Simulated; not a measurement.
# CH₂ClFZn: reading failed and doubtful runs

Aim: try 5 inputs for CH₂ClFZn as typed, read how each ends, and find what has to change.

Computed with an electronic-structure code, Gaussian basis. Level: the settings change from run to run.

**1. The molecule**

The geometry comes from an earlier relaxation with PBE0-D4/def2-TZVP; it is a stationary point.

SMILES `[F][Zn][CH2]Cl`, 6 atoms, charge 0, spin multiplicity 1.

Atoms are counted from 1 here; the program's logs count them from 0.

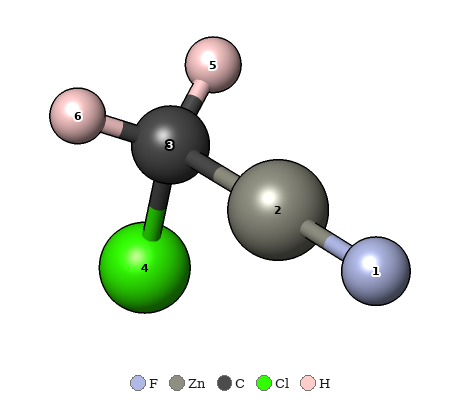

The structure; fluorine light blue, zinc grey, carbon dark grey, chlorine green, hydrogen pink; atoms are numbered from 1 in the order of the file.

As a file:

```
F     0.2028   -2.7687    1.0952
Zn    0.1499   -1.1261    0.4998
C     0.0710    0.6768   -0.1737
Cl   -1.2011    0.7697   -1.4320
H     1.0067    0.9872   -0.6363
H    -0.1871    1.3972    0.6009
```

**2. Try 1**

The input, in.yaml:

```yaml
crystal:
  periodic: [false, false, false]
  atoms:
    - {symbol: F, position_ang: [0.202756, -2.768707, 1.095156]}
    - {symbol: Zn, position_ang: [0.149877, -1.126142, 0.499848]}
    - {symbol: C, position_ang: [0.071010, 0.676799, -0.173742]}
    - {symbol: Cl, position_ang: [-1.201113, 0.769721, -1.432006]}
    - {symbol: H, position_ang: [1.006651, 0.987207, -0.636263]}
    - {symbol: H, position_ang: [-0.187082, 1.397222, 0.600906]}
basis:
  gaussian: {orbitals: def2-mTZVP, fitting: {mean_field: cc-pVTZ-jkfit}}
hamiltonian: {xc: {name: wB97}}
accuracy: high
scf: {lower_state_search: full}
output: {forces: true}
```

Started as:

```console
$ dft run in.yaml --threads 4 --pin off --events-out ev --progress --plain --max-ram 10444MiB
```

Log:

```text
Functional definition: wB97
  name "wB97"
  cite "Chai & Head-Gordon, J. Chem. Phys. 128, 084106 (2008) doi:10.1063/1.2834918"
  cite "Becke, J. Chem. Phys. 107, 8554 (1997) doi:10.1063/1.475007"
  parameter omega = 0.4/bohr
  parameter cx1 = 1.13116
  parameter cx2 = -2.74915
  parameter cx3 = 12.0900
  parameter cx4 = -5.71642
  parameter css1 = -2.55352
  parameter css2 = 11.8926
  parameter css3 = -26.9452
  parameter css4 = 17.0927
  parameter cos1 = 3.99051
  parameter cos2 = -17.0066
  parameter cos3 = 1.07292
  parameter cos4 = 8.88211
  # The coefficients of nought are those of the uniform gas.
  exchange = spin_sum(e_x_unif_sr(omega)*poly(b97_u_x, 1, cx1, cx2, cx3, cx4)) + exact_x_lr(omega)
  correlation = spin_sum(e_c_pw_same_spin*poly(b97_u_same, 1, css1, css2, css3, css4))
      + integral(e_c_pw_opposite_spin*poly(b97_u_opposite, 1, cos1, cos2, cos3, cos4))
Error: <dir> the basis set cc-pVTZ-JKFIT has no functions for Zn
```

Run time: 0.1 s. Hardware: 4 threads of Arm Neoverse V1, shared host.

Diagnosis: The program refused the input. The fitting set named has no entry for an element of this molecule. Cure: take def2-universal-jkfit, or leave the fitting key out.

**3. Try 2**

The input, in.yaml:

```yaml
crystal:
  periodic: [false, false, false]
  atoms:
    - {symbol: F, position_ang: [0.202756, -2.768707, 1.095156]}
    - {symbol: Zn, position_ang: [0.149877, -1.126142, 0.499848]}
    - {symbol: C, position_ang: [0.071010, 0.676799, -0.173742]}
    - {symbol: Cl, position_ang: [-1.201113, 0.769721, -1.432006]}
    - {symbol: H, position_ang: [1.006651, 0.987207, -0.636263]}
    - {symbol: H, position_ang: [-0.187082, 1.397222, 0.600906]}
basis:
  gaussian: {orbitals: cc-pVTZ-DK, fitting: {mean_field: cc-pVTZ-jkfit}}
magnetization: {spin_polarized: true, initial_magnetization: 0}
hamiltonian: {xc: {name: RPBE}, dispersion: d4}
```

The command is unchanged.

Log:

```text
Functional definition: RPBE
  name "RPBE"
  cite "Hammer, Hansen & Nørskov, Phys. Rev. B 59, 7413 (1999) doi:10.1103/PhysRevB.59.7413"
  cite "Perdew, Burke & Ernzerhof, Phys. Rev. Lett. 77, 3865 (1996) doi:10.1103/PhysRevLett.77.3865"
  parameter kappa = 0.804
  parameter beta = 0.06672455060314922
  exchange = rpbe_x(kappa = kappa, mu = beta*pi^2/3)
  correlation = pbe_c(beta = beta)
Error: <dir> the basis set cc-pVTZ-JKFIT has no functions for Zn
```

Run time: 0.1 s. Hardware: 4 threads of Arm Neoverse V1, shared host.

Diagnosis: Refused before any calculation. The fitting set named has no entry for an element of this molecule. Cure: take def2-universal-jkfit, or leave the fitting key out.

**4. Try 3**

The input, in.yaml:

```yaml
crystal:
  periodic: [true, true, true]
  atoms:
    - {symbol: F, position_ang: [0.202756, -2.768707, 1.095156]}
    - {symbol: Zn, position_ang: [0.149877, -1.126142, 0.499848]}
    - {symbol: C, position_ang: [0.071010, 0.676799, -0.173742]}
    - {symbol: Cl, position_ang: [-1.201113, 0.769721, -1.432006]}
    - {symbol: H, position_ang: [1.006651, 0.987207, -0.636263]}
    - {symbol: H, position_ang: [-0.187082, 1.397222, 0.600906]}
basis:
  gaussian: {orbitals: aug-cc-pVDZ}
total_charge: 1
magnetization: {spin_polarized: true, initial_magnetization: 1}
hamiltonian: {xc: {name: wB97M-V}}
accuracy: high
output: {forces: true}
```

Launched as before.

Log:

```text
Error: YAML parse error: error: line 2 column 3: crystal: missing field `lattice` (a structure is typed as `lattice` and `atoms`, a molecule's as `atoms` in Å alone, or read from a run's directory, `checkpoint`)
 --> <input>:2:3
  |
1 | crystal:
2 |   periodic: [true, true, true]
  |   ^ crystal: missing field `lattice` (a structure is typed as `lattice` and `atoms`, a molecule's as `atoms` in Å alone, or read from a run's directory, `checkpoint`)
3 |   atoms:
4 |     - {symbol: F, position_ang: [0.202756, -2.768707, 1.095156]}
  |
```

Run time: 0.05 s. Hardware: 4 threads of Arm Neoverse V1, shared host.

**Diagnosis.** Refused before any calculation. The molecule is marked periodic without a cell. It also asks for charge 1 and multiplicity 2, another species or state than the molecule above. To mend it, set periodic to false, or give a lattice.

**5. Try 4**

The input, in.yaml:

```yaml
crystal:
  periodic: [false, false, false]
  atoms:
    - {symbol: F, position_ang: [0.383154, -5.232100, 2.069546]}
    - {symbol: Zn, position_ang: [0.283226, -2.128101, 0.944575]}
    - {symbol: C, position_ang: [0.134190, 1.278964, -0.328326]}
    - {symbol: Cl, position_ang: [-2.269775, 1.454562, -2.706100]}
    - {symbol: H, position_ang: [1.902296, 1.865552, -1.202363]}
    - {symbol: H, position_ang: [-0.353534, 2.640368, 1.135549]}
basis:
  gaussian: {orbitals: ANO-RCC-VTZP}
magnetization: {spin_polarized: true, initial_magnetization: 2}
hamiltonian: {xc: {name: revPBE}}
output: {forces: true}
```

Same command.

Log (excerpt; [...] marks lines left out):

```text
Functional definition: revPBE
  name "revPBE"
  cite "Zhang & Yang, Phys. Rev. Lett. 80, 890 (1998) doi:10.1103/PhysRevLett.80.890"
  cite "Perdew, Burke & Ernzerhof, Phys. Rev. Lett. 77, 3865 (1996) doi:10.1103/PhysRevLett.77.3865"
[...]
1413 factors; their error is unknown
[...]
mean field -65202.71724775 eV, -2396.1556628655 hartree, gradient 2.9e-6 eV, S^2 2.319186; 9 other end points of the search recorded, 0 dependent functions left out
[...]
reference -65202.71736110 eV, -2396.1556670313 hartree; 33, 31 occupied and 148, 150 virtual orbitals, 1413 factors
Total energy: -65202.71736110 eV, -2396.1556670313 hartree
Relativity: scalar
Atom 0 at     0.383154    -5.232100     2.069546 Å, force    -0.012514     0.479773    -0.171054 eV/Å
Atom 1 at     0.283226    -2.128101     0.944575 Å, force    -0.005618    -0.267993     0.083374 eV/Å
Atom 2 at     0.134190     1.278964    -0.328326 Å, force     1.030485     2.091503     0.301141 eV/Å
Atom 3 at    -2.269775     1.454562    -2.706100 Å, force     0.474022    -0.043091     0.471663 eV/Å
Atom 4 at     1.902296     1.865552    -1.202363 Å, force    -2.119267    -0.657452     1.083587 eV/Å
Atom 5 at    -0.353534     2.640368     1.135549 Å, force     0.632893    -1.602741    -1.768712 eV/Å
Dipole moment:     0.421742     0.755547     0.156583 e Å
```

Run time: 57 s. Hardware: 4 threads of Arm Neoverse V1, shared host; peak memory 0.74 GiB.

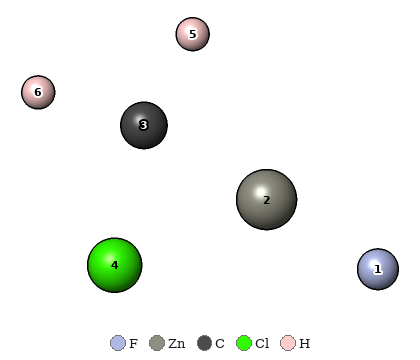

The geometry of this input.

Diagnosis: It ended without an error, which proves nothing about the input. The coordinates are in bohr but typed as ångström. The shortest distance is 2.06 Å (C3–H5), against 1.09 Å in the relaxed molecule. It also asks for charge 0 and multiplicity 3, another species or state than the molecule above. Its energy is no property of the relaxed molecule. Cure: multiply the coordinates by 0.529177, or take them from the file in ångström.

**6. Try 5**

The input, in.yaml:

```yaml
crystal:
  periodic: [false, false, false]
  atoms:
    - {symbol: F, position_ang: [0.202756, -2.768707, 1.095156]}
    - {symbol: Zn, position_ang: [0.149877, -1.126142, 0.499848]}
    - {symbol: C, position_ang: [0.071010, 0.676799, -0.173742]}
    - {symbol: Cl, position_ang: [-1.201113, 0.769721, -1.432006]}
    - {symbol: H, position_ang: [1.006651, 0.987207, -0.636263]}
    - {symbol: H, position_ang: [-0.187082, 1.397222, 0.600906]}
basis:
  gaussian: {orbitals: "6-31G*", final_grid: {core_spheres: 1, valence_spheres: 1, degree: 3}}
hamiltonian: {xc: {name: r2SCAN}}
```

Same command.

Log (excerpt; [...] marks lines left out):

```text
Functional definition: r2SCAN
  name "r2SCAN"
  cite "Furness, Kaplan, Ning, Perdew & Sun, J. Phys. Chem. Lett. 11, 8208 (2020) doi:10.1021/acs.jpclett.0c02405"
  cite "Furness, Kaplan, Ning, Perdew & Sun, J. Phys. Chem. Lett. 11, 9248 (2020) doi:10.1021/acs.jpclett.0c03077"
  parent r2scan
[...]
992 factors; their error is unknown
[...]
mean field -64888.19690855 eV, -2384.5972535897 hartree, gradient 2.2e-5 eV, S^2 0.000000; 3 other end points of the search recorded, 0 dependent functions left out
reference -64888.19695738 eV, -2384.5972553841 hartree; 32, 32 occupied and 57, 57 virtual orbitals, 992 factors
Total energy: -64888.19695738 eV, -2384.5972553841 hartree
```

Run time: 4.5 s. Hardware: 4 threads of Arm Neoverse V1, shared host.

Diagnosis: The run converged, but a converged run isn't a right one. The integration grid is far too coarse. Its energy carries the error of the grid. To mend it, drop final_grid and take the default grid.

**7. How the tries ended**

```tsv
try	level	ended	cause	time
1	wB97/def2-mTZVP	refused	the fitting set named has no entry for an element of this molecule	0.1 s
2	RPBE/cc-pVTZ-DK	refused	the fitting set named has no entry for an element of this molecule	0.1 s
3	wB97M-V/aug-cc-pVDZ	refused	the molecule is marked periodic without a cell	0.05 s
4	revPBE/ANO-RCC-VTZP	converged	the coordinates are in bohr but typed as ångström	57 s
5	r2SCAN/6-31G*	converged	the integration grid is far too coarse	4.5 s
```

**Reading.** 3 refused, 2 converged. A refusal costs no computing time. The dangerous case is the input that converges on a wrong geometry, charge, spin, basis or grid: often only a look at the input shows it.
